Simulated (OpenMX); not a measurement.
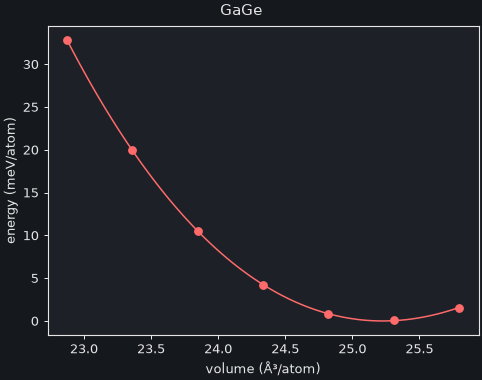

Caption: Energy against volume for GaGe, space group F-43m (No. 216).

A third-order Birch–Murnaghan fit gives V0 = 25.23 Å³/atom, B0 = 40.7 GPa and B′ = 4.0. The energy is 32.79 meV/atom at volume 22.87 Å³/atom and 1.55 meV/atom at 25.79 Å³/atom; the lowest computed point is at volume 25.31 Å³/atom (0.09 meV/atom), in a single well.

Method: DFT in numerical atomic orbitals with pseudopotentials, no spin polarisation; energies at scaled volumes of the given cell, shape and fractions fixed, counted from the fit's minimum, third-order Birch-Murnaghan fit (OpenMX 3.8.5). Level: PBE.

- k mesh: 9×9×9
- occupations: Fermi–Dirac
- smearing width: 0.05 eV
- potentials: OpenMX 2013 PBE set
- program settings: basis standard, basis files Ge Ge7.0-s3p2d2, basis files Ga Ga7.0-s3p2d2, grid cutoff 6802.85 eV, grid points 45-45-45

Cell as given: a = 4.098 Å, b = 4.098 Å, c = 4.098 Å, α = 60.00°, β = 60.00°, γ = 60.00°; 2 atoms.

Note: few d functions beyond semicore.

Timing: 7 of the runs behind this (PBE single point; inputs of 2 atoms) needed 58 to 64 s of wall time each (median 60 s), on one thread of Arm Neoverse V2. Launch command: `openmx GaGe.dat -nt 1 > GaGe.std`. The hosts were shared, so the times are rough.
